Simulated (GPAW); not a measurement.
# S K ELNES/XANES of K2S (Fm-3m) from DFT, part 2 of 3

What does one-electron theory with a core hole give for the S K edge of K2S (Fm-3m)?

GPAW 26.7.0; X-ray absorption from dipole matrix elements to empty bands, plane-wave PAW LDA.

So far. Step 2 (Ground state of the crystal): The mesh shows a gap of 2.12 eV, so the hole is first treated in a charged cell, without the excited electron. Step 3 (Spectrum without a core hole, S atom 3): Main maxima below 24 eV (height): 1.7 eV (1.01), 3.6 eV (1.43), 7.5 eV (2.73), 9.9 eV (0.95), 11.8 eV (0.96) and 19.3 eV (1.26). A K edge sees empty p states on the absorber.

**5. Spectrum with FCH, S atom 3**

The holes are 7.4 Å apart. In GPAW the data set carries the hole's charge, so charge=0 means a charged cell and charge=-1 a neutral one. The excited electron is left out and a uniform background balances the charge. After the field has converged, empty bands are computed with the density fixed and the dipole matrix elements are summed.

The input, xas.py:

```python
import numpy as np
from ase import Atoms
from ase.parallel import parprint, paropen
from gpaw import GPAW, PW, FermiDirac, Mixer, MixerDif, setup_paths
from gpaw.test import gen
setup_paths.insert(0, '.')
gen('S', name='fch1s', xcname='LDA', corehole=(1, 0, 1), write_xml=True)
from gpaw.mpi import world
world.barrier()

atoms = Atoms('K8S4',
    cell=[[-7.391, 0, 0],
     [0, 0, 7.391],
     [0, 7.391, 0]],
    scaled_positions=[[0.25, 0.75, 0.75],
     [0.25, 0.25, 0.25],
     [0.75, 0.75, 0.25],
     [0.75, 0.25, 0.75],
     [0.75, 0.25, 0.25],
     [0.75, 0.75, 0.75],
     [0.25, 0.25, 0.75],
     [0.25, 0.75, 0.25],
     [0, 0, 0],
     [0, 0.5, 0.5],
     [0.5, 0, 0.5],
     [0.5, 0.5, 0]],
    pbc=True)
atoms.calc = calc = GPAW(legacy_gpaw=True, mode=PW(430), xc='LDA', setups={8: 'fch1s'},
    kpts={'size': (3, 3, 3), 'gamma': True}, occupations=FermiDirac(0.02),
    charge=0, mixer=Mixer(0.1, 5, 50), maxiter=150,
    convergence={'density': 0.0001}, txt='scf.txt')
energy = atoms.get_potential_energy() + calc.get_reference_energy()
ef = calc.get_fermi_level()
out = dict(energy=energy, fermi=ef, forces=atoms.get_forces().tolist())
parprint(f'all-electron energy {energy:.4f} eV, Fermi level {ef:.4f} eV')
ev = np.array([[calc.get_eigenvalues(k, s) for k in range(len(calc.get_ibz_k_points()))] for s in range(calc.get_number_of_spins())])
out['homo'], out['lumo'], out['counts'] = ev[ev < ef].max(), ev[ev > ef].min(), sorted(set((ev < ef).sum((0, 2)).tolist()))
out['filled'] = (ev[:, 0] < ef).sum(1).tolist()

from ase.units import Ha
from gpaw.xas import dipole_matrix_elements
nb = int(calc.get_number_of_electrons() / 2) + 242
top, nb = nb, nb + 8 + nb // 12
nscf = calc.fixed_density(kpts={'size': (3, 3, 3), 'gamma': True}, nbands=nb,
    convergence={'bands': top, 'eigenstates': 1e-5}, maxiter=60, txt='nscf.txt')
cell = atoms.cell.array
ops = [cell.T @ U.T @ np.linalg.inv(cell.T) for U in nscf.wfs.kd.symmetry.op_scc]
filled = [48]  # bands filled in the ground state, by spin
E = np.arange(-6, 34, 0.1)
fwhm = np.interp(E, [4, 25], [0.9, 3.5])
Y, X, zero, highest = 0, 0, 1e9, 1e9
for spin in range(nscf.get_number_of_spins()):
    wfs = nscf.wfs
    A = dipole_matrix_elements(wfs.setups[8])
    eps = np.zeros((wfs.kd.nibzkpts, nb))
    d = np.zeros((3, A.shape[1], wfs.kd.nibzkpts, nb), complex)
    for kpt in wfs.kpt_u:
        if kpt.s == spin and 8 in kpt.P_ani:
            eps[kpt.k] = kpt.eps_n * Ha
            d[:, :, kpt.k] = (kpt.weight * wfs.nspins / 2) ** 0.5 * np.inner(A, kpt.P_ani[8])
    world.sum(eps)
    world.sum(d)
    T = np.einsum('amkn,bmkn->abkn', d, d.conj()).real
    T = sum(np.einsum('ai,ijkn,bj->abkn', R, T, R) for R in ops) / len(ops)
    empty = np.ones_like(eps, bool) & (np.arange(nb) >= filled[spin])
    zero, highest = min(zero, eps[empty].min()), min(highest, eps[:, top - 1].min())
    lines = [(eps, T, empty)] if spin == 0 else lines + [(eps, T, empty)]
for eps, T, empty in lines:
    f = np.einsum('aakn->akn', T).reshape(3, -1)
    x = eps.ravel() - zero
    w = np.interp(x, E, fwhm) / 2.35482
    g = np.exp(-0.5 * ((E[:, None] - x) / w) ** 2) / (w * (2 * np.pi) ** 0.5)
    Y = Y + (f * empty.ravel()) @ g.T
    X = X + (f * ~empty.ravel()) @ g.T
out.update(E=E.round(2).tolist(), xas=Y.tolist(), xes=X.tolist(), zero=zero, valid=highest - zero, nk=len(eps), nb=nb)
for i in range(0, len(E), 10):
    parprint(f'{E[i]:7.2f}', *(f'{v:10.3e}' for v in Y[:, i]))
import json
with paropen('out.json', 'w') as f:
    json.dump(out, f)
```

Launch:

```sh
> OMP_NUM_THREADS=1 mpirun -n 4 gpaw python xas.py
```

Numbers of over 12 decimals in the logs are rounded to 6 here.

Log:

```text
Input parameters:
  convergence: {density: 0.0001}
  kpts: {gamma: True,
         size: (3, 3, 3)}
  maxiter: 150
  mixer: {backend: pulay,
          beta: 0.1,
          method: separate,
          nmaxold: 5,
          weight: 50}
  mode: {ecut: 430.0,
         name: pw}
  occupations: {fixmagmom: False,
                name: fermi-dirac,
                width: 0.02}
  setups: {8: fch1s}

Initialize ...

[... PAW data sets ...]

Reference energy: -171538.665791  # eV

Spin-paired calculation

[... convergence settings ...]
Symmetries present (total): 48
  [... symmetry matrices ...]

27 k-points: 3 x 3 x 3 Monkhorst-Pack grid
4 k-points in the irreducible part of the Brillouin zone
       k-points in crystal coordinates                weights
   0:     0.00000000    0.00000000    0.00000000          1/27
   1:     0.33333333    0.00000000    0.00000000          6/27
   2:     0.33333333    0.33333333    0.00000000         12/27
   3:     0.33333333    0.33333333    0.33333333          8/27

Wave functions: Plane wave expansion
  Cutoff energy: 430.000 eV
  Number of coefficients (min, max): 8156, 8217
  Pulay-stress correction: 0.000000 eV/Ang^3 (de/decut=0.000000)
  Using FFTW library
  Wavefunction extrapolation:
    Improved wavefunction reuse through dual PAW basis

Occupation numbers: Fermi-Dirac:
  width: 0.0200  # eV

Eigensolver
   Davidson(niter=2)

Densities:
  Coarse grid: 36*36*36 grid
  Fine grid: 72*72*72 grid
  Total Charge: 1.000000

Density mixing:
  Method: separate
  Backend: pulay
  Linear mixing parameter: 0.1
  old densities: 5
  Width of damping distribution: 1.1
  Damping of long wavelength oscillations: 50

[... Hamiltonian set-up ...]
Number of atoms: 12
Number of atomic orbitals: 56
Number of bands in calculation: 56
Number of valence electrons: 96
Bands to converge: occupied

... initialized

Initializing position-dependent things.

Density initialized from atomic densities
Creating initial wave functions:
  56 bands from LCAO basis set

           K       K

        K        K
                       S
           K       K

            S
        K        K
              S

                    S

Atomic positions and initial magnetic moments

Positions:
   0 K     -1.847750    5.543250    5.543250    ( 0.0000,  0.0000,  0.0000)
   1 K     -1.847750    1.847750    1.847750    ( 0.0000,  0.0000,  0.0000)
   2 K     -5.543250    1.847750    5.543250    ( 0.0000,  0.0000,  0.0000)
   3 K     -5.543250    5.543250    1.847750    ( 0.0000,  0.0000,  0.0000)
   4 K     -5.543250    1.847750    1.847750    ( 0.0000,  0.0000,  0.0000)
   5 K     -5.543250    5.543250    5.543250    ( 0.0000,  0.0000,  0.0000)
   6 K     -1.847750    5.543250    1.847750    ( 0.0000,  0.0000,  0.0000)
   7 K     -1.847750    1.847750    5.543250    ( 0.0000,  0.0000,  0.0000)
   8 S      0.000000    0.000000    0.000000    ( 0.0000,  0.0000,  0.0000)
   9 S      0.000000    3.695500    3.695500    ( 0.0000,  0.0000,  0.0000)
  10 S     -3.695500    3.695500    0.000000    ( 0.0000,  0.0000,  0.0000)
  11 S     -3.695500    0.000000    3.695500    ( 0.0000,  0.0000,  0.0000)

Unit cell:
           periodic     x           y           z      points  spacing
  1. axis:    yes   -7.391000    0.000000    0.000000    36     0.2053
  2. axis:    yes    0.000000    0.000000    7.391000    36     0.2053
  3. axis:    yes    0.000000    7.391000    0.000000    36     0.2053

  Lengths:   7.391000   7.391000   7.391000
  Angles:   90.000000  90.000000  90.000000

Effective grid spacing dv^(1/3) = 0.2053

iter:   1   -67.880502
iter:   2   -64.325435   -1.50  -1.05
iter:   3   -58.961113   -0.90  -1.13
iter:   4   -58.701871   -1.89  -1.37
iter:   5   -58.505007   -1.85  -1.47
iter:   6   -58.529406   -2.09  -1.89
iter:   7   -58.417293   -2.41  -1.90
iter:   8   -58.416707   -4.15  -2.52
iter:   9   -58.415869c  -4.19  -2.59
iter:  10   -58.414998c  -4.06  -2.77
iter:  11   -58.414874c  -5.87  -3.39
iter:  12   -58.414875c  -6.16  -3.42
iter:  13   -58.414995c  -5.37  -3.50
iter:  14   -58.414862c  -5.37  -3.51
iter:  15   -58.414864c  -7.10  -4.31c
iter:  16   -58.414862c  -7.25  -4.33c
iter:  17   -58.414861c  -7.55c -4.64c

Converged after 17 iterations.

Dipole moment: (0.000000, -0.000000, -0.000000) |e|*Ang

Energy contributions relative to reference atoms: (reference = -171538.665791)

Kinetic:         -9.837898
Potential:       +2.976331
External:        +0.000000
XC:             -46.373595
Entropy (-ST):   -0.000000
Local:           -5.179699
SIC:             +0.000000
--------------------------
Free energy:    -58.414861
Extrapolated:   -58.414861

Showing only first 2 kpts
 Kpt  Band  Eigenvalues  Occupancy
  0    46      1.41395    2.00000
  0    47      1.41395    2.00000
  0    48      3.24218    0.00000
  0    49      4.81000    0.00000

  1    46      1.34552    2.00000
  1    47      1.39957    2.00000
  1    48      3.93254    0.00000
[...]
Fermi level: 2.08866

Gap: 1.828 eV
Transition (v -> c):
  (s=0, k=0, n=47, [0.00, 0.00, 0.00]) -> (s=0, k=0, n=48, [0.00, 0.00, 0.00])
No difference between direct/indirect transitions

Forces in eV/Ang:
  0 K    -0.16237   -0.16237   -0.16237
  1 K    -0.16237    0.16237    0.16237
  2 K     0.16237    0.16237   -0.16237
  3 K     0.16237   -0.16237    0.16237
  4 K     0.16237    0.16237    0.16237
  5 K     0.16237   -0.16237   -0.16237
  6 K    -0.16237   -0.16237    0.16237
  7 K    -0.16237    0.16237   -0.16237
  8 S    -0.00000    0.00000    0.00000
  9 S    -0.00000    0.00000    0.00000
 10 S    -0.00000    0.00000    0.00000
 11 S     0.00000    0.00000   -0.00000
Scalar-relativistic atomic LDA calculation for S (Sulfur, Z=16)
Core hole in 1s state (1s occupation: 1.0)
450 radial gridpoints.
|------------------------------------------------|
|------------------------------------------------|
[... the atom generator's iteration count ...]

Energy contributions:
-------------------------
Kinetic:     +307.027779
XC:           -20.036781
Potential:   -593.463960
-------------------------
Total:       -306.472962

state      eigenvalue         ekin         rmax
-----------------------------------------------
1s^1.0 :   -94.587655   125.271961        0.063
2s^2.0 :    -9.346963    20.537295        0.374
2p^6.0 :    -7.528664    20.376522        0.303
3s^2.0 :    -1.141348     3.532854        1.290
3p^4.0 :    -0.722112     2.839097        1.384
-----------------------------------------------
(units: Bohr and Hartree)

Generating PAW setup
Kinetic energy of the core from tauc = 289.375410
Cutoffs:
rc(s)=1.840
rc(p)=1.850
rc(d)=1.700
rc(vbar)=1.720
rc(comp)=1.430
rc(nct)=1.850

Kinetic energy of the core states: 288.605682
Charge: 1.0
Core electrons: 9.0
Valence electrons: 6.0
Pseudo-core charge: 0.024693
Shape function alpha=4.890
Pseudo-electron charge 6.344591
state    eigenvalue         norm
--------------------------------
3s(2) :    -1.141348     1.235204
*s    :    -0.141348
3p(4) :    -0.722112     0.962372
*p    :     0.277888
*d    :     0.000000
--------------------------------

Diagonalizing with gridspacing h=0.050

state   all-electron     PAW
-------------------------------
3s:      -1.141348    -1.142157
3p:      -0.722112    -0.722797
*d:                   -0.153507
*f:                   -0.016109
-------------------------------
all-electron energy -171597.0807 eV, Fermi level 2.0887 eV
[...]
31.00  1.798e-06  1.798e-06  1.798e-06
  32.00  1.662e-06  1.662e-06  1.662e-06
  33.00  1.688e-06  1.688e-06  1.688e-06
```

Run time: 96 s. Hardware: 4 MPI ranks of Arm Neoverse V2, shared host; peak memory 0.48 GiB.

The S K spectrum, S atom 3, full core hole (charged cell) (energy from the lowest empty level; intensity scaled to a mean of 1 over the first 20 eV):

```
E (eV)  intensity
  -2.0       0.00
  -0.5       0.00
   1.0       0.37
   2.5       0.65
   4.0       1.20
   5.5       1.65
   7.0       2.22
   8.5       0.62
  10.0       0.68
  11.5       0.79
  13.0       0.61
  14.5       0.69
  16.0       0.87
  17.5       1.21
  19.0       1.36
  20.5       1.10
  22.0       0.96
  23.5       0.96
  25.0       0.90
  26.5       0.93
  28.0       0.95
  29.5       0.86
  31.0       0.73
```

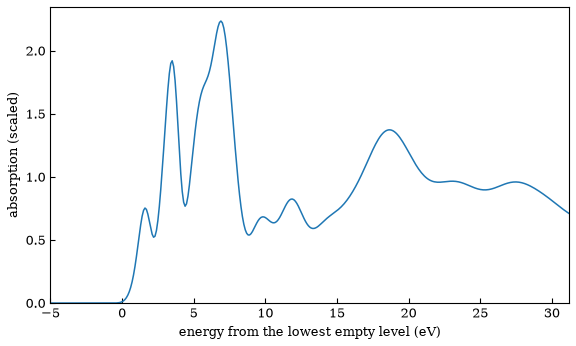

The S K edge, S atom 3, full core hole (charged cell): main maxima at 3.5, 6.9 and 18.7 eV.

Main maxima below 24 eV (height): 1.6 eV (0.75), 3.5 eV (1.92), 6.9 eV (2.24), 9.8 eV (0.68), 11.9 eV (0.82) and 18.7 eV (1.37). 

The hole costs E(hole) − E(ground) = 2469.50 eV, and the lowest empty level of the hole cell on the spectrum's mesh lies at 3.24 eV, which puts the zero at 2472.75 eV. One term is added: -16.82 eV, since the hole is spin-paired here and a spin-polarised one costs that much less in the free atom (computed apart). The photon energy is then 2455.93 eV. The functional and the charged cell's background leave an error in such absolute values: in the free atom LDA prices this hole 9.1 eV below PBE (computed apart), and PBE is itself good to a few eV.

**6. Excitation energy, S atom 3**

With the excited electron kept in the cell the system stays neutral, and the energy difference is an excitation energy by itself. In a small cell that electron takes up a good share of the lowest empty band, or all of one, which shifts the value from the true onset.

Changed against the first core-hole run: core hole to XCH, with the smearing that suits a partly filled band.

The input, scf.py:

```python
import numpy as np
from ase import Atoms
from ase.parallel import parprint, paropen
from gpaw import GPAW, PW, FermiDirac, Mixer, MixerDif, setup_paths
from gpaw.test import gen
setup_paths.insert(0, '.')
gen('S', name='fch1s', xcname='LDA', corehole=(1, 0, 1), write_xml=True)
from gpaw.mpi import world
world.barrier()

atoms = Atoms('K8S4',
    cell=[[-7.391, 0, 0],
     [0, 0, 7.391],
     [0, 7.391, 0]],
    scaled_positions=[[0.25, 0.75, 0.75],
     [0.25, 0.25, 0.25],
     [0.75, 0.75, 0.25],
     [0.75, 0.25, 0.75],
     [0.75, 0.25, 0.25],
     [0.75, 0.75, 0.75],
     [0.25, 0.25, 0.75],
     [0.25, 0.75, 0.25],
     [0, 0, 0],
     [0, 0.5, 0.5],
     [0.5, 0, 0.5],
     [0.5, 0.5, 0]],
    pbc=True)
atoms.calc = calc = GPAW(legacy_gpaw=True, mode=PW(430), xc='LDA', setups={8: 'fch1s'},
    kpts={'size': (3, 3, 3), 'gamma': True}, occupations=FermiDirac(0.04),
    charge=-1, mixer=Mixer(0.1, 5, 50), maxiter=150,
    convergence={'density': 0.0001}, txt='scf.txt')
energy = atoms.get_potential_energy() + calc.get_reference_energy()
ef = calc.get_fermi_level()
out = dict(energy=energy, fermi=ef, forces=atoms.get_forces().tolist())
parprint(f'all-electron energy {energy:.4f} eV, Fermi level {ef:.4f} eV')
ev = np.array([[calc.get_eigenvalues(k, s) for k in range(len(calc.get_ibz_k_points()))] for s in range(calc.get_number_of_spins())])
out['homo'], out['lumo'], out['counts'] = ev[ev < ef].max(), ev[ev > ef].min(), sorted(set((ev < ef).sum((0, 2)).tolist()))
out['filled'] = (ev[:, 0] < ef).sum(1).tolist()
import json
with paropen('out.json', 'w') as f:
    json.dump(out, f)
```

Launch:

```sh
> OMP_NUM_THREADS=1 mpirun -n 4 gpaw python scf.py
```

Log:

```text
Input parameters:
  charge: -1
  convergence: {density: 0.0001}
  kpts: {gamma: True,
         size: (3, 3, 3)}
  maxiter: 150
  mixer: {backend: pulay,
          beta: 0.1,
          method: separate,
          nmaxold: 5,
          weight: 50}
  mode: {ecut: 430.0,
         name: pw}
  occupations: {fixmagmom: False,
                name: fermi-dirac,
                width: 0.04}
  setups: {8: fch1s}

Initialize ...

[...]
3s(2) :    -1.141348     1.235204
*s    :    -0.141348
3p(4) :    -0.722112     0.962372
*p    :     0.277888
*d    :     0.000000
--------------------------------

Diagonalizing with gridspacing h=0.050

state   all-electron     PAW
-------------------------------
3s:      -1.141348    -1.142157
3p:      -0.722112    -0.722797
*d:                   -0.153507
*f:                   -0.016109
-------------------------------
all-electron energy -171593.0977 eV, Fermi level 4.2012 eV
[key lines of the parts left out:]
Converged after 18 iterations.
Dipole moment: (0.000000, -0.000000, -0.000000) |e|*Ang
Free energy:    -54.444437
Fermi level: 4.20124
```

Wall time 15 s (4 MPI ranks); peak memory 0.28 GiB; 58 s of CPU time.

The total-energy difference is 2473.49 eV. With the free-atom term of -16.82 eV for this edge, the photon energy is 2456.67 eV.

**7. Spectrum with HCH, S atom 3**

The holes are 7.4 Å apart. The data set carries half a charge, which charge=0 leaves uncompensated but for the background. Half a hole is Slater's transition state, a compromise that weakens the attraction. After the field has converged, empty bands are computed with the density fixed and the dipole matrix elements are summed.

Changed against the first core-hole run: core hole from full to half.

xas.py, as its differences from that of step 5:

```diff
@@ -6,3 +6,3 @@
 setup_paths.insert(0, '.')
-gen('S', name='fch1s', xcname='LDA', corehole=(1, 0, 1), write_xml=True)
+gen('S', name='hch1s', xcname='LDA', corehole=(1, 0, 0.5), write_xml=True)
 from gpaw.mpi import world
@@ -27,3 +27,3 @@
     pbc=True)
-atoms.calc = calc = GPAW(legacy_gpaw=True, mode=PW(430), xc='LDA', setups={8: 'fch1s'},
+atoms.calc = calc = GPAW(legacy_gpaw=True, mode=PW(430), xc='LDA', setups={8: 'hch1s'},
     kpts={'size': (3, 3, 3), 'gamma': True}, occupations=FermiDirac(0.02),
```

Launch:

```sh
> OMP_NUM_THREADS=1 mpirun -n 4 gpaw python xas.py
```

Log:

```text
Input parameters:
  convergence: {density: 0.0001}
  kpts: {gamma: True,
         size: (3, 3, 3)}
  maxiter: 150
  mixer: {backend: pulay,
          beta: 0.1,
          method: separate,
          nmaxold: 5,
          weight: 50}
  mode: {ecut: 430.0,
         name: pw}
  occupations: {fixmagmom: False,
                name: fermi-dirac,
                width: 0.02}
  setups: {8: hch1s}

Initialize ...

[...]
*p    :     0.525881
*d    :     0.000000
--------------------------------

Diagonalizing with gridspacing h=0.050

state   all-electron     PAW
-------------------------------
3s:      -0.872749    -0.873465
3p:      -0.474119    -0.474660
*d:                   -0.023368
*f:                    0.031416
-------------------------------
all-electron energy -172852.6235 eV, Fermi level 1.9784 eV
[...]
32.00  1.802e-06  1.802e-06  1.802e-06
  33.00  1.758e-06  1.758e-06  1.758e-06
[key lines of the parts left out:]
Converged after 17 iterations.
Dipole moment: (0.000000, -0.000000, -0.000000) |e|*Ang
Free energy:    -49.279757
Fermi level: 1.97842
```

It took 96 s on 4 MPI ranks; peak memory 0.48 GiB; 6.4 min of CPU time.

```
E (eV)  first run  this run
  -2.0       0.00      0.00
  -1.0       0.00      0.00
   0.0       0.01      0.01
   1.0       0.37      0.41
   2.0       0.59      0.59
   3.0       1.38      1.11
   4.0       1.20      1.26
   5.0       1.26      1.19
   6.0       1.80      1.50
   7.0       2.22      2.48
   8.0       1.09      1.57
   9.0       0.55      0.70
  10.0       0.68      0.80
  11.0       0.68      0.76
  12.0       0.82      0.87
  13.0       0.61      0.62
  14.0       0.64      0.60
  15.0       0.73      0.66
  16.0       0.87      0.77
  17.0       1.09      0.95
  18.0       1.32      1.19
  19.0       1.36      1.33
  20.0       1.20      1.23
  21.0       1.02      1.04
  22.0       0.96      0.96
  23.0       0.97      0.98
  24.0       0.94      0.97
  25.0       0.90      0.92
  26.0       0.91      0.90
  27.0       0.95      0.95
  28.0       0.95      0.97
  29.0       0.89      0.93
  30.0       0.81      0.85
  31.0       0.73      0.74
```

The scaled spectrum changes by 15 % r.m.s. The highest intensity below 16 eV goes from 6.9 eV (2.24) to 7.2 eV (2.55).

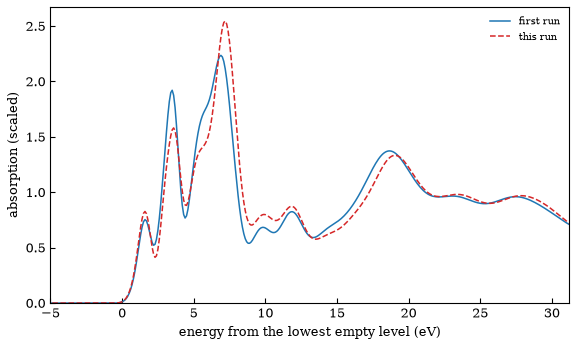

The effect of the change (core hole from full to half).

**8. Reference energy of the supercell**

The cutoff changes for the next run, so it gets a reference energy of its own.

scf.py, as its differences from that of step 6:

```diff
@@ -6,3 +6,3 @@
 setup_paths.insert(0, '.')
-gen('S', name='fch1s', xcname='LDA', corehole=(1, 0, 1), write_xml=True)
+gen('S', name='nch1s', xcname='LDA', corehole=(1, 0, 0), write_xml=True)
 from gpaw.mpi import world
@@ -27,5 +27,5 @@
     pbc=True)
-atoms.calc = calc = GPAW(legacy_gpaw=True, mode=PW(430), xc='LDA', setups={8: 'fch1s'},
-    kpts={'size': (3, 3, 3), 'gamma': True}, occupations=FermiDirac(0.04),
-    charge=-1, mixer=Mixer(0.1, 5, 50), maxiter=150,
+atoms.calc = calc = GPAW(legacy_gpaw=True, mode=PW(300), xc='LDA', setups={8: 'nch1s'},
+    kpts={'size': (3, 3, 3), 'gamma': True}, occupations=FermiDirac(0.02),
+    charge=0, mixer=Mixer(0.1, 5, 50), maxiter=150,
     convergence={'density': 0.0001}, txt='scf.txt')
```

Launch:

```sh
> OMP_NUM_THREADS=1 mpirun -n 4 gpaw python scf.py
```

Log:

```text
Input parameters:
  convergence: {density: 0.0001}
  kpts: {gamma: True,
         size: (3, 3, 3)}
  maxiter: 150
  mixer: {backend: pulay,
          beta: 0.1,
          method: separate,
          nmaxold: 5,
          weight: 50}
  mode: {ecut: 300.0,
         name: pw}
  occupations: {fixmagmom: False,
                name: fermi-dirac,
                width: 0.02}
  setups: {8: nch1s}

Initialize ...

[...]
3s(2) :    -0.634959     1.191395
*s    :     0.365041
3p(4) :    -0.261139     0.997058
*p    :     0.738861
*d    :     0.000000
--------------------------------

Diagonalizing with gridspacing h=0.050

state   all-electron     PAW
-------------------------------
3s:      -0.634959    -0.635587
3p:      -0.261139    -0.261554
*d:                    0.043150
*f:                    0.074695
-------------------------------
all-electron energy -174064.3671 eV, Fermi level 1.6868 eV
[key lines of the parts left out:]
Converged after 14 iterations.
Dipole moment: (0.000000, -0.000000, -0.000000) |e|*Ang
Free energy:    -40.671414
Fermi level: 1.68676
```

Run time: 8 s. Hardware: 4 MPI ranks; peak memory 0.23 GiB; 31 s of CPU time.

Reference energy: -174064.367 eV with the cores included.

(Part 2 of 3 ends here.)

[Banner, clock and machine lines of the logs are left out without a mark of their own.]

[Logs are printed without paths, hosts, clocks, repeated set-up lines and the standing remarks that a program may print on its own settings, such as how far it seeks lower states.]

[Hosts, paths, dates, database ids (printed as entryN), source tags and the programs' standing remarks are cut or masked in the printed files.]

[Lists of maxima count a maximum above −3 eV only where it reaches 4 % of the highest in the window and stands out from its surroundings by 2 % of it (1.5 % where it reaches 55 %); shoulders and weaker maxima are passed over, and of the rest the first, up to two pre-edge ones and the few strongest are named.]
